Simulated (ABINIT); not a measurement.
# Beyond one shot: BN (P6_3/mmc), part 3 of 3

Aim: iterate the self-energy on BN (P6_3/mmc) and follow the gap from cycle to cycle.

ABINIT 10.8.3; PBE and many-body steps on it, plane waves. Known limits of the many-body steps: not at the basis limit; coarse k mesh.

So far. Step 11 (QSGW, cycle 3): Against the cycle before, the gap moves by −0.043 eV.

The database entry behind the starting cell differs from later determinations by our own check (about 0.3 % short, minor phase), so it need not match the best structure at ambient conditions.

## Step 14: QSGW, cycle 4

This step: QSGW on PBE, plane waves, norm-conserving pseudopotentials.

File run.abi:

```
acell 3*1.0 Angstrom
rprim 
  2.498240000029 -0.000000000007 0.000000000000
  -1.249120000009 2.163539304779 0.000000000000
  0.000000000000 0.000000000000 6.635700000000
ntypat 2
znucl 5 7
natom 4
typat 1 1 2 2
xred 
  0.333333333333 0.666666666667 0.250000000000
  0.666666666667 0.333333333333 0.750000000000
  0.333333333333 0.666666666667 0.750000000000
  0.666666666667 0.333333333333 0.250000000000
pp_dirpath "pseudos"
pseudos "B.upf, N.upf"
ecut 36
ngkpt 3 3 2
nshiftk 1
shiftk 0 0 0
kptopt 1
chksymbreak 0
istwfk *1
occopt 1
irdwfk 1
optdriver 4
nband 22
gwcalctyp 28
ecutsigx 36
symsigma 0
nkptgw 6
kptgw 
  0.0000000000 0.0000000000 0.0000000000
  0.3333333333 0.0000000000 0.0000000000
  0.3333333333 0.3333333333 0.0000000000
  0.0000000000 0.0000000000 0.5000000000
  0.3333333333 0.0000000000 0.5000000000
  0.3333333333 0.3333333333 0.5000000000
bdgw 
  1 14
  1 14
  1 14
  1 14
  1 14
  1 14
ecuteps 3.2
irdscr 1
ppmodel 1
irdqps 1
indata_prefix "in"
outdata_prefix "out"
tmpdata_prefix "tmp"
```

Command:

```sh
$ OMP_NUM_THREADS=1 mpirun -n 4 abinit run.abi > log
```

Numbers of over 12 decimals in the logs are rounded to 6 here.

The program printed:

```text
.Version 10.8.3 of ABINIT. v10.8.2 released Aug 2026.

 Symmetries : space group P6_3/m m c (#194); Bravais hP (primitive hexag.)
[... echo of the input left out ...]
== DATASET  1 ==================================================================
-   mpi_nproc: 4, omp_nthreads: 1 (-1 if OMP is not activated)

--- !DatasetInfo
iteration_state: {dtset: 1, }
dimensions: {natom: 4, nkpt: 6, mband: 22, nsppol: 1, nspinor: 1, nspden: 1, mpw: 2505, }
cutoff_energies: {ecut:  36.0, pawecutdg:  -1.0, }
[...]
.  kptgw no:  4; Maximum DeltaE = (  -0.058  -0.000) for band index:  6
.  kptgw no:  5; Maximum DeltaE = (  -0.046  -0.000) for band index:  6
.  kptgw no:  6; Maximum DeltaE = (  -0.052   0.000) for band index: 13

== END DATASET(S) ==============================================================
================================================================================

 -outvars: echo values of variables after computation  --------
           etotal      0.0000000000E+00
            nband          22
             nkpt           6
          spgroup         194
 [... the other variables as echoed above ...]

 Calculation completed.
```

Elapsed: 7.4 s, on 4 MPI ranks of Arm Neoverse V1, shared host; peak memory 0.56 GiB; 29 s of CPU time.

This step gave:

* quasiparticle gap on the mesh: 6.619 eV
* gap of the density functional on the mesh: 4.687 eV
* k of the valence top: 0.3333, 0.3333, 0.5
* k of the conduction bottom: 0, 0, 0
* least direct quasiparticle gap on the computed points: 7.189 eV

Against the cycle before, the gap moves by +0.036 eV.

## Step 15: Screening, 3×3×2 mesh, 22 bands, screening to 87.1 eV

This step: RPA screening on PBE, plane waves, norm-conserving pseudopotentials.

File run.abi:

```
acell 3*1.0 Angstrom
rprim 
  2.498240000029 -0.000000000007 0.000000000000
  -1.249120000009 2.163539304779 0.000000000000
  0.000000000000 0.000000000000 6.635700000000
ntypat 2
znucl 5 7
natom 4
typat 1 1 2 2
xred 
  0.333333333333 0.666666666667 0.250000000000
  0.666666666667 0.333333333333 0.750000000000
  0.333333333333 0.666666666667 0.750000000000
  0.666666666667 0.333333333333 0.250000000000
pp_dirpath "pseudos"
pseudos "B.upf, N.upf"
ecut 36
ngkpt 3 3 2
nshiftk 1
shiftk 0 0 0
kptopt 1
chksymbreak 0
istwfk *1
occopt 1
irdwfk 1
optdriver 3
nband 22
ecuteps 3.2
inclvkb 2
awtr 1
symchi 1
gwcalctyp 28
mbpt_sciss 2.547 eV
nqptdm 1
qptdm 
  0 0 0
indata_prefix "in"
outdata_prefix "out"
tmpdata_prefix "tmp"
```

The program printed:

```text
.Version 10.8.3 of ABINIT. v10.8.2 released Aug 2026.

 Symmetries : space group P6_3/m m c (#194); Bravais hP (primitive hexag.)
[... echo of the input left out ...]
== DATASET  1 ==================================================================
-   mpi_nproc: 4, omp_nthreads: 1 (-1 if OMP is not activated)

--- !DatasetInfo
iteration_state: {dtset: 1, }
dimensions: {natom: 4, nkpt: 6, mband: 22, nsppol: 1, nspinor: 1, nspden: 1, mpw: 2505, }
cutoff_energies: {ecut:  36.0, pawecutdg:  -1.0, }
[...]
[... chi0 elements left out ...]
 For q-point:  0.000010 0.000020 0.000030
  dielectric constant =   3.8561
  dielectric constant without local fields =   4.0144

  Average fulfillment of the sum rule on Im[epsilon] for q-point    1 :     43.23  [%]
[... wings left out ...]
== END DATASET(S) ==============================================================
================================================================================

 -outvars: echo values of variables after computation  --------
           etotal      0.0000000000E+00
            nband          22
             nkpt           6
          spgroup         194
 [... the other variables as echoed above ...]

 Calculation completed.
```

Wall time 2.5 s (4 MPI ranks); peak memory 0.1 GiB.

Numbers from this step:

```yaml
eps_infinity_with_local_fields_on_this_mesh_along_the_program_s_q_direction: 3.856
the_same_without_local_fields: 4.014
plasma_frequency: 24.80 eV
plane_waves_in_the_screening_matrix: 65
```

This screening uses the functional's bands under a rigid shift, the mean opening of the cycle before.

## Step 16: Screening, 3×3×2 mesh, 22 bands, screening to 87.1 eV

This step: RPA screening on PBE from quasiparticle energies and orbitals, plane waves, norm-conserving pseudopotentials.

run.abi: that of step 15 with these lines changed.

```diff
@@ -31,7 +31,11 @@
 symchi 1
+irdqps 1
 gwcalctyp 28
-mbpt_sciss 2.547 eV
-nqptdm 1
+nqptdm 5
 qptdm 
-  0 0 0
+  0.3333333333 0.0000000000 0.0000000000
+  0.3333333333 0.3333333333 0.0000000000
+  0.0000000000 0.0000000000 0.5000000000
+  0.3333333333 0.0000000000 0.5000000000
+  0.3333333333 0.3333333333 0.5000000000
 indata_prefix "in"
```

File mrgscr.stdin:

```
2
merged
q0_SCR
out_SCR
1
```

Command:

```sh
$ OMP_NUM_THREADS=1 mpirun -n 4 abinit run.abi > log; mrgscr < mrgscr.stdin
```

The program printed:

```text
.Version 10.8.3 of ABINIT. v10.8.2 released Aug 2026.

 Symmetries : space group P6_3/m m c (#194); Bravais hP (primitive hexag.)
[... echo of the input left out ...]
== DATASET  1 ==================================================================
-   mpi_nproc: 4, omp_nthreads: 1 (-1 if OMP is not activated)

--- !DatasetInfo
iteration_state: {dtset: 1, }
dimensions: {natom: 4, nkpt: 6, mband: 22, nsppol: 1, nspinor: 1, nspden: 1, mpw: 2505, }
cutoff_energies: {ecut:  36.0, pawecutdg:  -1.0, }
[...]
q-point number  1        q = ( 0.333333, 0.000000, 0.000000) [r.l.u.]
--------------------------------------------------------------------------------
[... chi0 elements left out ...]
  Average fulfillment of the sum rule on Im[epsilon] for q-point    2 :     52.49  [%]

--------------------------------------------------------------------------------
  q-point number  2        q = ( 0.333333, 0.333333, 0.000000) [r.l.u.]
--------------------------------------------------------------------------------
[... chi0 elements left out ...]
  Average fulfillment of the sum rule on Im[epsilon] for q-point    3 :     40.28  [%]

 [... 3 further q-points ...]
```

Wall time 2.7 s (4 MPI ranks); peak memory 0.09 GiB.

This step gave:

* plasma frequency: 24.80 eV
* plane waves in the screening matrix: 65

This screening reads the quasiparticle levels of the cycle before.

## Step 17: QSGW, cycle 5

This step: QSGW on PBE, plane waves, norm-conserving pseudopotentials.

run.abi: that of step 16 with these lines changed.

```diff
@@ -25,12 +25,10 @@
 irdwfk 1
-optdriver 3
+optdriver 4
 nband 22
-ecuteps 3.2
-inclvkb 2
-awtr 1
-symchi 1
-irdqps 1
 gwcalctyp 28
-nqptdm 5
-qptdm 
+ecutsigx 36
+symsigma 0
+nkptgw 6
+kptgw 
+  0.0000000000 0.0000000000 0.0000000000
   0.3333333333 0.0000000000 0.0000000000
@@ -40,2 +38,13 @@
   0.3333333333 0.3333333333 0.5000000000
+bdgw 
+  1 14
+  1 14
+  1 14
+  1 14
+  1 14
+  1 14
+ecuteps 3.2
+irdscr 1
+ppmodel 1
+irdqps 1
 indata_prefix "in"
```

Command:

```sh
$ OMP_NUM_THREADS=1 mpirun -n 4 abinit run.abi > log
```

The program printed:

```text
.Version 10.8.3 of ABINIT. v10.8.2 released Aug 2026.

 Symmetries : space group P6_3/m m c (#194); Bravais hP (primitive hexag.)
[... echo of the input left out ...]
== DATASET  1 ==================================================================
-   mpi_nproc: 4, omp_nthreads: 1 (-1 if OMP is not activated)

--- !DatasetInfo
iteration_state: {dtset: 1, }
dimensions: {natom: 4, nkpt: 6, mband: 22, nsppol: 1, nspinor: 1, nspden: 1, mpw: 2505, }
cutoff_energies: {ecut:  36.0, pawecutdg:  -1.0, }
[...]
.  kptgw no:  4; Maximum DeltaE = (   0.020   0.000) for band index:  5
.  kptgw no:  5; Maximum DeltaE = (  -0.000   0.035) for band index:  2
.  kptgw no:  6; Maximum DeltaE = (   0.021   0.000) for band index: 14

== END DATASET(S) ==============================================================
================================================================================

 -outvars: echo values of variables after computation  --------
           etotal      0.0000000000E+00
            nband          22
             nkpt           6
          spgroup         194
 [... the other variables as echoed above ...]

 Calculation completed.
```

It took 7.1 s on 4 MPI ranks; peak memory 0.56 GiB.

This step gave:

| Property | Result |
| --- | --- |
| quasiparticle gap on the mesh | 6.609 eV |
| gap of the density functional on the mesh | 4.687 eV |
| k of the valence top | 0.3333, 0.3333, 0.5 |
| k of the conduction bottom | 0, 0, 0 |
| least direct quasiparticle gap on the computed points | 7.177 eV |

Against the cycle before, the gap moves by −0.010 eV.

## Step 18: Side by side

Times are wall times on 4 MPI ranks of Arm Neoverse V1, shared host, good to a factor of about two. A run's time includes the screening step that it read.

| run | mesh | bands | screening cutoff (eV) | DFT gap (eV) | gap on the mesh (eV) | direct (eV) | ε∞ used | time |
| --- | --- | --- | --- | --- | --- | --- | --- | --- |
| G0W0 | 3×3×2 | 22 | 87.1 | 4.687 | 6.024 | 6.408 | 4.77 | 5.5 s |
| QSGW, cycle 1 | 3×3×2 | 22 | 87.1 | 4.687 | 6.117 | 6.712 | 4.77 | 10 s |
| QSGW, cycle 2 | 3×3×2 | 22 | 87.1 | 4.687 | 6.626 | 7.200 | 3.98 | 12 s |
| QSGW, cycle 3 | 3×3×2 | 22 | 87.1 | 4.687 | 6.583 | 7.146 | 3.86 | 12 s |
| QSGW, cycle 4 | 3×3×2 | 22 | 87.1 | 4.687 | 6.619 | 7.189 | 3.86 | 13 s |
| QSGW, cycle 5 | 3×3×2 | 22 | 87.1 | 4.687 | 6.609 | 7.177 | 3.86 | 12 s |

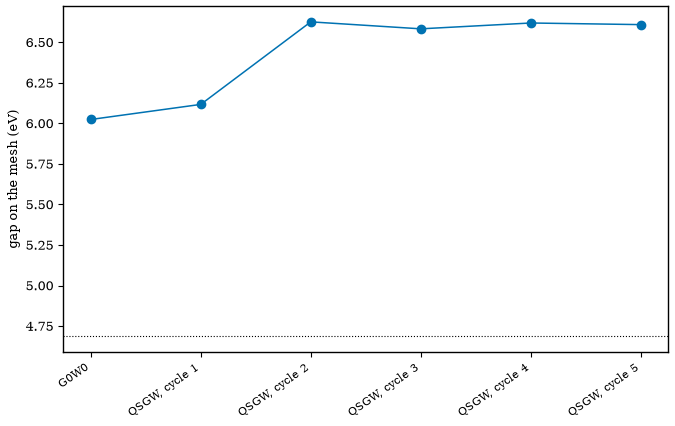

The gap through the cycles; the dotted line is the starting gap.

## Step 19: What came out

```json
{"G0W0": "6.024 eV", "QSGW, cycle 1": "6.117 eV", "QSGW, cycle 2": "6.626 eV", "QSGW, cycle 3": "6.583 eV", "QSGW, cycle 4": "6.619 eV", "QSGW, cycle 5": "6.609 eV", "known limits": "not at the basis limit; coarse k mesh"}
```

Only the bands that the input lists are updated; the others, empty or deep, keep the functional's energies or take a rigid shift. QSGW ends at 6.61 eV, +0.58 eV from G0W0, after 5 cycles that took 57 s beside the first screening; the last moved the gap by 0.010 eV. Bands and cutoff are finite, so the gap is not at the basis limit. The miss can reach some tenths of an eV and take either sign; the mesh is an error of its own. A denser mesh or path gives a starting gap of 4.30 eV: the GW mesh misses a band edge, so its gaps are not the fundamental one. The 3×3×2 mesh is coarse for this cell, which bears on the long-range parts of exchange and screening. In the updated screening the q = 0 part is built from Kohn-Sham bands under a rigid shift, the other q from the quasiparticle levels.

[Paths, hosts, dates, memory and timing lines, banners, echoed tables and standing remarks are left out of the program output.]

[Logs are printed without paths, hosts, clocks, repeated set-up lines and the standing remarks that a program may print on its own settings, such as how far it seeks lower states.]

[Runs of the session that timed out or met a known fault of the program may be left out.]

[Hosts, paths, dates, database ids (printed as entryN), source tags and the programs' standing remarks are cut or masked in the printed files.]

[G0W0 gaps are taken among the corrected bands and points alone; a level outside them can change the order at an edge.]

[Where the unnamed code stands beside ABINIT at settings called matched, ABINIT's density can come from a denser mesh and the files from another edition; pairs whose starting gaps differed by over 0.03 eV were left out, so agreement reads better than it is.]
